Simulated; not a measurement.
# CoO (Fm-3m): magnetic orders compared, part 3 of 4

Aim: at the geometry relaxed with parallel moments, start CoO (Fm-3m) in several magnetic orders and compare their energies.

DFT PBE+U (U_eff = 3.3 eV on Co 3d), scalar-relativistic, plane waves, PAW. Earlier steps stand in the parts before.

## (5) Antiferromagnetic, propagation vector (1/2, 1/2, -1/2)

input.yaml reads:

```yaml
crystal:
  lattice:
    - [-2.162825702, -2.162825702, 4.325651404]
    - [-4.325651404, -2.162825702, 2.162825702]
    - [-2.162825702, -4.325651404, 2.162825702]
  atoms:
    - { symbol: Co, position: [0.0, 0.0, 0.0], spin: 3.0 }
    - { symbol: O, position: [1.25, -0.75, -0.75] }
    - { symbol: Co, position: [0.5, 0.5, 0.5], spin: -3.0 }
    - { symbol: O, position: [1.75, -0.25, -0.25] }
basis:
  ecutwfc: 420
  ecutrho_ratio: 4
kpoints:
  mp_grid: { grid: [10, 10, 10] }
hamiltonian:
  xc: pbe
  hubbard: { sites: [{ species: Co, l: d, u_eff: 3.3 }] }
scf:
  occupations: { method: gaussian, width: 0.05 }
  lower_state_search: "off"
output:
  forces: true
  stress: true
  eigenvalues: true
  populations: true
  hubbard: { sites: [{ species: Co, l: d }] }
magnetization:
  spin_polarized: true
checkpoint:
  read: start.run
  write: ck
  compress: false
  write_wavefunctions: false
  write_every: 100000
```

start.run holds the state that an earlier run reached from these same starting moments.

Started as:

```console
$ dft run input.yaml --threads 2 --pin off --max-ram 5120MiB --backend cpu --events-out ev --progress --plain --runs-dir out
```

Output:

```text
Warning: RAYON_NUM_THREADS=2 ignored (pool sized by the plan → 2); use --threads N
basis.fft_grid_basis auto: the FFT boxes are laid along the combinations [[1, 0, -1], [0, 1, -1], [0, 0, 1]] of the cell's own vectors, 3.059, 3.059 and 5.298 Å long. The dense box has 24×24×36 points. Along the cell's own vectors, as sized, it would have 36×36×36, 2.25 times as many. Of the 12 symmetry operations that the crystal satisfies within crystal.symmetry.tolerance (time reversal apart; of a slab, those that keep its plane) the dense box along the cell's own vectors carries 12, and the one as laid loses 8 of those. basis.fft_grid_basis: typed keeps the cell's own vectors: state it where this run's energies or levels are differenced outside the engine with another run's, or held beside a run that keeps those vectors.
Co: projections on atomic orbitals take those of the free atom [Ne] 3s2 3p6 3d7 4s2, of charge +0.00 (hamiltonian.pseudopotentials.projection_atoms); the dataset's partial waves leave at most 1.4e-6 of an orbital's norm unspanned inside its sphere
O: projections on atomic orbitals take those of the free atom [He] 2s2 2p4, of charge +0.00 (hamiltonian.pseudopotentials.projection_atoms); the dataset's partial waves leave at most 1.9e-8 of an orbital's norm unspanned inside its sphere
Engine: dft, x86_64-unknown-linux-gnu
Pseudopotentials: kind: paw
Pseudopotential: Co, paw, valence charge 17, recommended cutoff 420 eV (normal), Co.paw
Pseudopotential: O, paw, valence charge 6, recommended cutoff 420 eV (normal), O.paw
Functional definition: PBE
  parameter kappa = 0.804
  parameter beta = 0.06672455060314922
  exchange = pbe_x(kappa = kappa, mu = beta*pi^2/3)
  correlation = pbe_c(beta = beta)
Crystal: 4 atoms, lattice volume = 40.469 Å³
Basis set: ecut = 420 eV, 803 PW (Γ), FFT grids on a1−a3, a2−a3, a3, exchange–correlation on 48×48×72 points (8 copies of the dense FFT grid, shifted against one another)
Bands: 32, of which v1, the nominal top of the filled ones, is band 23 counted from 1 (22 counted from 0)
Symmetry: 12 space group operations
Space group: R-3m (ITA 166), of the structure as read, at distance tolerance 3.4e-5 Å
Magnetic group: BNS 166.102 (UNI 1332), of the structure as read, at distance tolerance 3.4e-5 Å
k-points: 116 of 1000
Non-local potential: Co, projectors of the file, l = 0: 3, l = 1: 2, l = 2: 3, l = 3: 1
Non-local potential: O, projectors of the file, l = 0: 2, l = 1: 2, l = 2: 1
PAW form: soft (Blöchl's): semilocal exchange-correlation on the pseudo side does not see the compensation charge
PAW one-centre angular grid: Co, 590 points (default); XC on 64 Gauss nodes
PAW one-centre angular grid: O, 110 points (default); XC on 64 Gauss nodes
Initial density: read from a saved state, or passed on in memory by an earlier SCF of this step, an earlier step, the calling program or the single point that the run made first
Stability of the state it starts from, as read at its close in the collinear treatment: not read negative (Ritz values of 1 − χ₀K, real part plus size of imaginary part, from 0.46 to 0.96, by its mixing steps under the symmetry group of the SCF that read it); its run was given moments
Starting moments: Σ|m| = 6 μB on 2 of 4 sites; this step starts from the density that it was given
Initial wavefunctions: pseudopotential atomic-orbital guess
Functional: x = pbe(κ = 0.804, μ = 0.2195149727645171), c = pbe(β = 0.06672455060314922)
the translation (0.5, 0.5, 0.5) carries every atom to within crystal.symmetry.tolerance of an atom of its element with the starting moment reversed, but both spin channels are solved: the run starts from a saved state that isn't shown to keep it, or this solve from the single point that its walk made first
iter 1 solved again at ethr=1.95e-8 eV; its pass at ethr=3.10e-3 eV (dr2=8.97e-6 eV) is discarded
SCF iter   1: F=—  HF=-11383.007890 eV  |F-HF|=—  |Δ(HF+E_count)|=         —  Δρ=1.03e-4 (↑1.03e-4 ↓1.03e-4)  dr2=1.08e-5  dr2_m=1.15e-6  M=0.000 μB ∫|m|=5.510 μB  β_m=0.30  ethr=1.95e-8  ⟨swp⟩=3.3  Hψ=49082  notcnv=0
preconditioner: auto → none  [insulator: Δε(μ)=2.084 eV  Ē_g=12.974 eV  σ=0.050 eV  W_gap=1.00  n_scr=16 (ndim 8)  ℏωp=32.0 eV  f_vac=0.000  D(μ)=0.00/eV (n_scr^D=0)  ε∞_Penn≈7.1]
SCF iter   2: F=—  HF=-11383.007888 eV  |F-HF|=—  |Δ(HF+E_count)|=   1.93e-6  Δρ=5.09e-5 (↑5.09e-5 ↓5.09e-5)  dr2=1.24e-6  dr2_m=2.06e-7  M=0.000 μB ∫|m|=5.510 μB  β_m=0.29  ethr=1.95e-8  ⟨swp⟩=2.0  Hψ=10406  notcnv=0
SCF iter   3: F=—  HF=-11383.007888 eV  |F-HF|=—  |Δ(HF+E_count)|=   1.36e-7  Δρ=3.19e-5 (↑3.19e-5 ↓3.19e-5)  dr2=2.73e-7  dr2_m=1.77e-7  M=0.000 μB ∫|m|=5.510 μB  β_m=0.45  ethr=2.70e-9  ⟨swp⟩=2.2  Hψ=9692  notcnv=0
SCF iter   4: F=—  HF=-11383.007888 eV  |F-HF|=—  |Δ(HF+E_count)|=   1.24e-7  Δρ=1.75e-5 (↑1.75e-5 ↓1.75e-5)  dr2=1.20e-7  dr2_m=4.89e-8  M=0.000 μB ∫|m|=5.510 μB  β_m=0.44  ethr=2.17e-10  ⟨swp⟩=4.5  Hψ=22308  notcnv=0
SCF iter   5: F=-11383.007888 eV  HF=-11383.007888 eV  |F-HF|=8.65e-9  |Δ(HF+E_count)|=   1.91e-8  Δρ=5.40e-6 (↑5.40e-6 ↓5.40e-6)  dr2=5.66e-9  dr2_m=6.11e-9  M=0.000 μB ∫|m|=5.510 μB  ethr=2.17e-10  ⟨swp⟩=3.3  Hψ=19671  notcnv=0
SCF 1 converged in 5 iterations: F = -11383.007888 eV  dr2 = 5.66e-9
SCF converged after 5 iterations
Magnetization: 0.0000 μB (23.0000 up, 23.0000 down)
Absolute magnetization: 5.5059 μB (∫|ρ↑−ρ↓|, with the PAW one-centre terms)
Spin contamination: 2.9057 ħ² per cell (⟨S²⟩ above its minimum at these occupations)
Per-site moments (μB) at R_I (Å): [(2.5515338162337744, 0.8921656020750001), (-1.3672513626521655e-8, 0.8921656020750001), (-2.5515337947950605, 0.8921656020750001), (-1.3672514190545451e-8, 0.8921656020750001)]
Free energy (F): -11383.007888 eV
Harris-Foulkes:  -11383.007888 eV  (|F-HF|=8.65e-9)
Internal energy: -11383.007888 eV  (E = F + TS)
E sigma→0 (E₀):  -11383.007888 eV
Fermi energy:    12.968534 eV
--- Per-component energies (eV) ---
  E_band       = -668.535475
  E_kinetic    = 1231.287415
  E_local      = -7003.828392  (includes V_loc(G=0)·N_el)
  E_nonlocal   = 1029.152799
  E_hartree    = 2870.289636
  E_xc         = -456.573463
  E_vxc        = -586.570824  (∫ρ·V_xc dr)
  E_hubbard    = 1.086565  (on-site DFT+U / exact-exchange correction)
  E_vhub       = -21.923050  (the Hubbard potential's part of the band-sum identity)
  E_paw        = -3354.072798  (= ΣΔE_a)
  E_vpaw       = -1057.241825  (= ΣTr[D̂ρ^β])
  E_aug_tail   = 0.004922  (compensation charges beyond the density's cutoff)
  E_ewald      = -5700.354571
  E_smearing   = -0.000000  (= −TS)
  E_closure    = 0.000000  (closes the sum)
  Σ components = -11383.007888   (vs F -11383.007888, Δ=0.00e0)
--- Forces (eV/Å), atoms counted from 1 ---
  atom   1  Co     0.00000000     0.00000000     0.00000000
  atom   2  O      0.00000003     0.00000003    -0.00000003
  atom   3  Co    -0.00000000    -0.00000000    -0.00000000
  atom   4  O     -0.00000003    -0.00000003     0.00000003
  max |Σ_I F_I| component: 0.00e0 eV/Å
--- Stress (GPa, compression-positive) ---
       -2.161129      -0.497420       0.497420
       -0.497420      -2.161129       0.497420
        0.497420       0.497420      -2.161129
  P = ⅓ Tr σ = -2.1611 GPa (-21.611 kbar)
--- Band table (eV; the first three rows and the last of 232) ---
  k-point 0 ↑: bands = ["-84.0184", "-80.8112", "-47.8232", "-47.0173", "-47.0173", "-44.3432", "-44.0510", "-44.0510", "-6.4105", "-5.2392", "5.2167", "6.8724", "6.8724", "8.3816", "8.8755", "8.8755", "10.4700", "10.4700", "10.4937", "10.5111", "10.5111", "10.8919", "10.8919", "14.0100", "14.5403", "15.7228", "15.7228", "18.0127", "22.3812", "26.2551", "26.2551", "29.5495"]
  k-point 1 ↑: bands = ["-84.0182", "-80.8109", "-47.8229", "-47.0195", "-47.0179", "-44.3428", "-44.0535", "-44.0517", "-6.3206", "-5.2305", "5.3688", "6.8523", "6.9049", "8.3639", "8.6796", "8.7886", "9.7936", "10.0449", "10.2818", "10.6308", "10.6750", "11.0419", "11.2051", "14.5002", "14.7279", "15.5702", "15.6944", "18.6266", "22.2635", "25.4585", "26.4825", "28.0949"]
  k-point 2 ↑: bands = ["-84.0178", "-80.8105", "-47.8222", "-47.0252", "-47.0193", "-44.3420", "-44.0602", "-44.0533", "-6.0763", "-5.2042", "5.7528", "6.8024", "6.9745", "7.7846", "8.4892", "8.6316", "9.0696", "9.6425", "10.0340", "10.7389", "10.7521", "11.2297", "11.3266", "14.5771", "15.1720", "15.6311", "16.3681", "19.9202", "21.9646", "24.0545", "26.2677", "27.0070"]
  k-point 115 ↓: bands = ["-84.0186", "-80.8110", "-47.8231", "-47.0173", "-47.0173", "-44.3433", "-44.0509", "-44.0509", "-5.8784", "-5.8616", "6.3012", "6.9995", "6.9995", "7.7476", "8.9452", "8.9452", "9.1112", "9.5538", "9.5538", "10.5039", "10.5039", "11.7475", "11.7475", "14.3350", "15.5215", "15.5215", "16.6124", "16.8593", "24.3066", "24.6779", "28.2715", "28.2715"]
Occupation matrices written to <dir>
--- Löwdin populations: 4 sites ---
  site symbol       q [e]    m [muB]
     0     Co     15.8230     2.6393
     1      O      7.0518    -0.0000
     2     Co     15.8230    -2.6393
     3      O      7.0518    -0.0000
  spilling = 0.005444 (of n_electrons = 46.000000)
--- Occupation matrices: 2 shells (run DFT+U table (all-electron-ortho-atomic); ε = 1.06e-2) ---
  Co0 d_3D: site group Oh (m-3m); on the run's cell D3d (-3m)
  Co0 d_3D up     Tr n = 4.9789  λ = 0.993 0.993 0.997 0.997 0.999  [5× z2 0.20 (T2g 0.60) T2g(0.60)/Eg(0.80)]
  Co0 d_3D dn     Tr n = 2.3229  λ = 0.049 0.144 0.144 0.993 0.993  [xz 0.33 (T2g 1.00) T2g(1.00)/A1g(1.00) | 2× z2 0.48 (Eg 0.96) Eg(0.96)/Eg(1.00) | 2× xz 0.32 (T2g 0.96) T2g(0.96)/Eg(1.00)]
  Co2 d_3D: site group Oh (m-3m); on the run's cell D3d (-3m)
  Co2 d_3D up     Tr n = 2.3229  λ = 0.049 0.144 0.144 0.993 0.993  [xz 0.33 (T2g 1.00) T2g(1.00)/A1g(1.00) | 2× z2 0.48 (Eg 0.96) Eg(0.96)/Eg(1.00) | 2× xz 0.32 (T2g 0.96) T2g(0.96)/Eg(1.00)]
  Co2 d_3D dn     Tr n = 4.9789  λ = 0.993 0.993 0.997 0.997 0.999  [5× z2 0.20 (T2g 0.60) T2g(0.60)/Eg(0.80)]
  Tr n, λ and their labels are of the run-group-symmetrised matrices; stabiliser: 24 of 48 elements of G0×{1,Θ} (closed), max defect 2.8e-8 at τ = 2.2e-3
```

Run time: 18 s. Hardware: 2 threads of Intel Xeon at 2.70GHz, shared host; peak memory 0.61 GiB.

In short: volume 10.117 Å³/atom, pressure -2.16 GPa, mesh gap 2.08 eV, moments in the atoms' spheres Co 2.55, -2.55 μB.

In this order, neighbours among magnetic atoms: 6 of 12 parallel, 0 of 6 parallel (shell by shell, nearest first).

## (6) Comparison

Orders of one name are numbered as they were run above.

| order | above the lowest (meV/atom) | largest moment (μB) | pressure (GPa) | gap on the mesh (eV) | order kept |
| --- | --- | --- | --- | --- | --- |
| ferromagnetic | 42.8 | 2.62 | 0.0 | 1.17 | yes |
| antiferromagnetic, propagation vector (1, 0, 0) | 50.4 | 2.61 | 0.2 | 1.30 | yes |
| antiferromagnetic, propagation vector (1/2, 1/2, -1/2) | 0.0 | 2.55 | -2.2 | 2.08 | yes |

The first row is the run of the earlier session that started with parallel moments (-2845.7092 eV/atom).

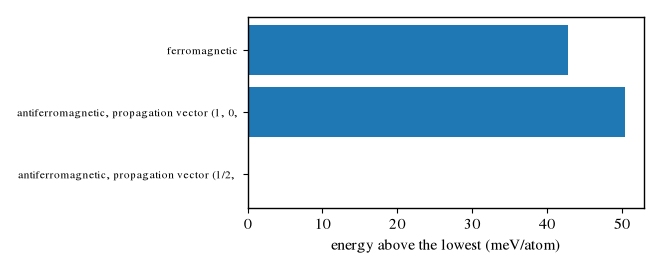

Energy of each order.

The work goes on in this order: antiferromagnetic, propagation vector (1/2, 1/2, -1/2), the lowest.

(Continued in part 4 of 4.)
